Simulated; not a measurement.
**Single-point calculation of W2N3**

System: W2N3 (10 atoms in the cell).
Method: DFT PBE, scalar-relativistic, plane waves, PAW, no spin polarisation.

The structure derives from a Materials Project entry. Figures and captions count atoms from 1; the log counts them from 0 in places.

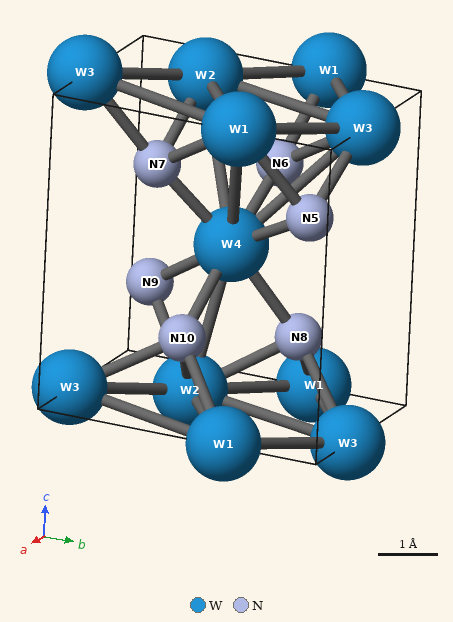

Figure 1. The structure (ball-and-stick view of the cell of the calculation, seen slightly off an axis; atoms are numbered from 1 in the order of the input).

Input:
```yaml
crystal:
  lattice:
    - [2.5016804927, -4.3058397411, 0.0]
    - [2.5016804927, 4.3058397411, 0.0]
    - [-1.6846897359, 0.0, 5.0804825965]
  atoms:
    - { symbol: W, position: [0.00637629, 0.6693099, 0.0090724] }
    - { symbol: W, position: [0.3255921851, 0.3293834482, 0.9933960959] }
    - { symbol: W, position: [0.6693099, 0.00637629, 0.0090724] }
    - { symbol: W, position: [0.508161, 0.508161, 0.52139123] }
    - { symbol: "N", position: [0.90618621, 0.90618621, 0.74986495] }
    - { symbol: "N", position: [0.25501403, 0.58801598, 0.74713123] }
    - { symbol: "N", position: [0.58801598, 0.25501403, 0.74713123] }
    - { symbol: "N", position: [0.41956254, 0.73587042, 0.25056135] }
    - { symbol: "N", position: [0.09632643, 0.09632643, 0.25292869] }
    - { symbol: "N", position: [0.73587042, 0.41956254, 0.25056135] }
basis:
  ecutwfc: 500
  fft_grid_basis: typed
kpoints:
  mp_grid: { grid: [6, 6, 6] }
hamiltonian:
  xc: pbe
  pseudopotentials: { kind: paw }
scf:
  occupations: { method: gaussian, width: 0.05 }
output:
  forces: true
  stress: true
  eigenvalues: true
  bader: true
  write_density: true
  volumetric_format: npy
```

Machine: 2 threads of AMD EPYC (Zen 3), 32 GiB of memory available, shared host.

Run as:
```bash
dft run input.yaml --threads 2 --pin off --max-ram 4096MiB --backend cpu --events-out ev --progress --plain --runs-dir out
```

What the program printed:
```
Engine: dft, x86_64-unknown-linux-gnu
Pseudopotentials: kind: paw
Pseudopotential: W, paw, valence charge 14, recommended cutoff 420 eV (normal), W.paw
Pseudopotential: N, paw, valence charge 5, recommended cutoff 420 eV (normal), N.paw
Functional definition: PBE
  parameter kappa = 0.804
  parameter beta = 0.06672455060314922
  exchange = pbe_x(kappa = kappa, mu = beta*pi^2/3)
  correlation = pbe_c(beta = beta)
Crystal: 10 atoms, lattice volume = 109.452 Å³
Basis set: ecut = 500 eV, 2753 PW (Γ), exchange–correlation on 80×80×80 points (8 copies of the dense FFT grid, shifted against one another)
Bands: 53, of which v1, the nominal top of the filled ones, is band 43 counted from 1 (42 counted from 0)
Symmetry: 1 space group operations
Space group: P1 (ITA 1), of the structure as read, at distance tolerance 4.8e-5 Å
k-points: 112 of 216 (time reversal used)
Non-local potential: W, projectors of the file, l = 0: 3, l = 1: 2, l = 2: 2, l = 3: 1
Non-local potential: N, projectors of the file, l = 0: 2, l = 1: 2, l = 2: 1
PAW form: soft (Blöchl's): semilocal exchange-correlation on the pseudo side does not see the compensation charge
PAW one-centre angular grid: W, 590 points (default); XC on 64 Gauss nodes
PAW one-centre angular grid: N, 110 points (default); XC on 64 Gauss nodes
Initial density: superposition of atomic densities (neutral atoms: chi_scale 0, normalization atom), corrected by the library's trained network
Initial wavefunctions: pseudopotential atomic-orbital guess
Functional: x = pbe(κ = 0.804, μ = 0.2195149727645171), c = pbe(β = 0.06672455060314922)
SCF iter   1: F=—  HF=-43847.823830 eV  |F-HF|=—  |Δ(HF+E_count)|=         —  Δρ=1.67e-2  dr2=6.31e-1  ethr=1.77e-3  ⟨swp⟩=7.1  Hψ=24230  notcnv=0  defer=12
preconditioner: auto → Resta (q_TF=auto, 2.621 Å⁻¹)  ε∞=8.3  [insulator: Δε(μ)=0.136 eV  Ē_g=9.665 eV  σ=0.050 eV  W_gap=0.95  n_scr=32 (ndim 8)  ℏωp=26.1 eV  f_vac=0.026  D(μ)=0.08/eV (n_scr^D=0)  ε∞_Penn≈8.3]
SCF iter   2: F=—  HF=-43847.733690 eV  |F-HF|=—  |Δ(HF+E_count)|=   9.01e-2  Δρ=5.58e-3  dr2=1.57e-2  ethr=7.33e-4  ⟨swp⟩=2.0  Hψ=7507  notcnv=0  defer=440
SCF iter   3: F=—  HF=-43847.736552 eV  |F-HF|=—  |Δ(HF+E_count)|=   2.86e-3  Δρ=3.12e-3  dr2=5.25e-3  ethr=1.83e-5  ⟨swp⟩=2.0  Hψ=7835  notcnv=0  defer=328
automatic band count: iteration 3 solves 52 bands in place of 53: the levels show a gap, and the empty bands left out lie too high to hold charge; the band table lists the bands solved (type scf.n_extra_bands for more)
SCF iter   4: F=—  HF=-43847.737808 eV  |F-HF|=—  |Δ(HF+E_count)|=   1.26e-3  Δρ=6.77e-4  dr2=7.38e-4  ethr=6.11e-6  ⟨swp⟩=2.0  Hψ=10317  notcnv=0  defer=328
SCF iter   5: F=—  HF=-43847.737697 eV  |F-HF|=—  |Δ(HF+E_count)|=   1.11e-4  Δρ=2.20e-4  dr2=5.27e-5  ethr=8.58e-7  ⟨swp⟩=4.0  Hψ=11583  notcnv=0  defer=433
automatic band count: iteration 5 solves 53 bands in place of 52: the levels no longer show a gap clear of their residuals, so the SCF keeps every band
SCF iter   6: F=—  HF=-43847.737724 eV  |F-HF|=—  |Δ(HF+E_count)|=   2.69e-5  Δρ=1.07e-4  dr2=1.80e-5  ethr=6.12e-8  ⟨swp⟩=2.8  Hψ=13207  notcnv=0  defer=433
SCF iter   7: F=—  HF=-43847.737722 eV  |F-HF|=—  |Δ(HF+E_count)|=   1.52e-6  Δρ=3.51e-5  dr2=2.19e-6  ethr=2.10e-8  ⟨swp⟩=2.0  Hψ=8266  notcnv=0  defer=433
SCF iter   8: F=—  HF=-43847.737722 eV  |F-HF|=—  |Δ(HF+E_count)|=   2.67e-7  Δρ=1.37e-5  dr2=3.58e-7  ethr=2.54e-9  ⟨swp⟩=2.0  Hψ=9660  notcnv=0  defer=433
SCF iter   9: F=-43847.737723 eV  HF=-43847.737723 eV  |F-HF|=5.46e-8  |Δ(HF+E_count)|=   1.22e-7  Δρ=7.40e-6  dr2=8.15e-8  ethr=1.16e-10  ⟨swp⟩=14.5  Hψ=36563  notcnv=0
SCF 1 converged in 9 iterations: F = -43847.737723 eV  dr2 = 8.15e-8
  greatest PAW one-centre occupation: 1.000 electrons in one spin orbital (limit 2), on the W atom at site 3 (counted from 0), in its partial waves of l = 0
SCF converged after 9 iterations
Free energy (F): -43847.737723 eV
Harris-Foulkes:  -43847.737723 eV  (|F-HF|=5.46e-8)
Internal energy: -43847.736891 eV  (E = F + TS)
E sigma→0 (E₀):  -43847.737307 eV
Entropy (-TS):   -0.000832 eV (-0.083 meV/atom)
Fermi energy:    16.855855 eV
--- Per-component energies (eV) ---
  E_band       = -500.594234
  E_kinetic    = 2587.616804
  E_local      = -4861.755022  (includes V_loc(G=0)·N_el)
  E_nonlocal   = 269.580549
  E_hartree    = 1765.263631
  E_xc         = -1429.856407
  E_vxc        = -1415.394681  (∫ρ·V_xc dr)
  E_paw        = -35010.595295  (= ΣΔE_a)
  E_vpaw       = -611.168354  (= ΣTr[D̂ρ^β])
  E_aug_tail   = -0.000058  (compensation charges beyond the density's cutoff)
  E_ewald      = -7167.991093
  E_smearing   = -0.000832  (= −TS)
  E_closure    = 0.000000  (closes the sum)
  Σ components = -43847.737723   (vs F -43847.737723, Δ=0.00e0)
--- Forces (eV/Å), atoms counted from 1 ---
  atom   1  W      0.08015632     0.09434115    -0.26455097
  atom   2  W     -0.29985290    -0.67384307    -2.10801154
  atom   3  W      0.00524459     0.18125077    -0.24753846
  atom   4  W     -0.06749842    -0.11889543     0.68008241
  atom   5  N      0.34160273     0.03041274     0.33591583
  atom   6  N     -0.11012320     0.17606397     0.29318547
  atom   7  N     -0.16716755     0.04330826     0.32922717
  atom   8  N      0.20895983     0.31213677     0.41258212
  atom   9  N     -0.12002925     0.04541242     0.26843412
  atom  10  N      0.12869156    -0.09018361     0.30089956
  max |Σ_I F_I| component: 2.26e-4 eV/Å
--- Stress (GPa, compression-positive) ---
        2.938177       0.132260       0.512288
        0.132260       3.599685       0.148407
        0.512288       0.148407       4.243887
  P = ⅓ Tr σ = 3.5939 GPa (35.939 kbar)
--- Band table (eV; the first three rows and the last of 112) ---
  k-point 0: bands = ["-59.3177", "-58.3075", "-58.2457", "-58.1825", "-23.8508", "-23.5064", "-23.5052", "-22.8938", "-22.8660", "-22.7843", "-22.7646", "-22.5969", "-22.4638", "-22.4541", "-22.1951", "-22.1770", "-1.0702", "1.1676", "1.2880", "1.8704", "1.9417", "2.2526", "7.7310", "8.7660", "9.1183", "9.2463", "10.0629", "10.2812", "11.0217", "11.1870", "11.2788", "11.8698", "11.9233", "12.1106", "12.1593", "13.2832", "13.3244", "13.5596", "13.8640", "14.6959", "15.5672", "15.6344", "15.7845", "17.3101", "17.5896", "18.0816", "18.3113", "19.1270", "19.2016", "19.2564", "19.5309", "19.6403", "20.9944"]
  k-point 1: bands = ["-59.3176", "-58.3076", "-58.2457", "-58.1826", "-23.8302", "-23.5080", "-23.5033", "-22.8935", "-22.8661", "-22.7850", "-22.7665", "-22.6193", "-22.4639", "-22.4539", "-22.1949", "-22.1769", "-0.9386", "1.1990", "1.2481", "1.8878", "1.9252", "1.9868", "8.0586", "8.6586", "9.1282", "9.6118", "10.1142", "10.2490", "10.6610", "10.7081", "11.5089", "11.8688", "12.1155", "12.2937", "12.4019", "13.1232", "13.2497", "13.6045", "13.8566", "13.9474", "15.5505", "15.7463", "16.2199", "17.2979", "17.4682", "18.1091", "18.3070", "18.9125", "19.0546", "19.1146", "19.7453", "19.8013", "21.1283"]
  k-point 2: bands = ["-59.3174", "-58.3077", "-58.2457", "-58.1827", "-23.7860", "-23.5126", "-23.4991", "-22.8941", "-22.8654", "-22.7872", "-22.7711", "-22.6638", "-22.4647", "-22.4536", "-22.1944", "-22.1769", "-0.6015", "1.1669", "1.2782", "1.4003", "1.8757", "1.9437", "8.4860", "9.0143", "9.0976", "9.8556", "9.8796", "10.2700", "10.4493", "10.8675", "11.6089", "11.7605", "12.0932", "12.2718", "12.7075", "12.9101", "13.0131", "13.2300", "13.6270", "13.8533", "15.5648", "15.7345", "16.8590", "17.1344", "17.3741", "18.0322", "18.2961", "18.6115", "18.7643", "18.9436", "20.0282", "20.0974", "21.0758"]
  k-point 111: bands = ["-59.3172", "-58.2811", "-58.2624", "-58.1931", "-23.7701", "-23.5186", "-23.5016", "-23.0865", "-22.7505", "-22.7241", "-22.6076", "-22.5449", "-22.4689", "-22.3819", "-22.3669", "-22.3564", "0.5571", "0.7553", "1.0500", "1.1413", "1.6384", "1.7228", "8.4486", "9.1623", "9.8495", "9.8824", "9.9672", "10.2892", "10.8102", "11.0183", "11.3107", "11.5905", "11.6197", "11.7092", "11.9143", "13.1594", "13.2473", "13.5032", "13.8085", "13.8559", "14.7852", "14.9205", "15.2172", "17.6700", "17.9048", "18.3424", "19.2235", "19.6021", "19.8521", "20.0533", "20.0758", "20.1842", "20.4453"]
--- Bader charges: 10 sites ---
  site symbol  charge [e]  shift [e]
     0      W      1.8388     0.0015
     1      W      1.7987     0.0008
     2      W      1.8395     0.0015
     3      W      2.4598     0.0009
     4      N     -1.3255     0.0001
     5      N     -1.3182     0.0004
     6      N     -1.3141     0.0005
     7      N     -1.3286     0.0005
     8      N     -1.3249     0.0007
     9      N     -1.3256     0.0006
  estimated error of the sums over rays = 5.0e-4 e
```

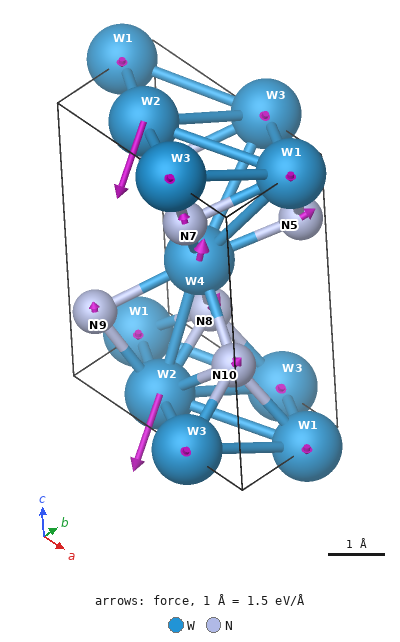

Figure 2. Forces on the atoms as pink arrows (ball-and-stick view of the cell of the calculation, seen slightly off an axis; atoms are numbered from 1 in the order of the input). The largest act on W2 (2.23 eV/Å); W4 (0.69 eV/Å). The geometry is not a stationary point of this energy.

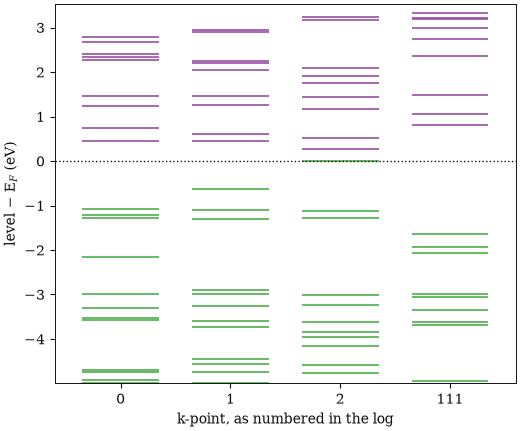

Figure 3. Kohn–Sham levels near the Fermi level (dotted) at the few k-points that the log prints; levels within 0.02 eV of each other stand side by side. The system is metallic on the full mesh.

Key numbers:

```csv
quantity,value
outcome,converged
space group (tolerance 0.01 Å),P1 (1)
electrons treated,86
free energy,−43847.7377 eV
Fermi energy,16.856 eV
gap on the k-point mesh,none (metallic)
pressure,3.59 GPa
largest force (length of the vector),2.233 eV/Å
wall time,2 min (CPU time 3.9 min)
peak memory,0.83 GiB
```

Remarks:

Spin–orbit coupling is left out, which matters for W.
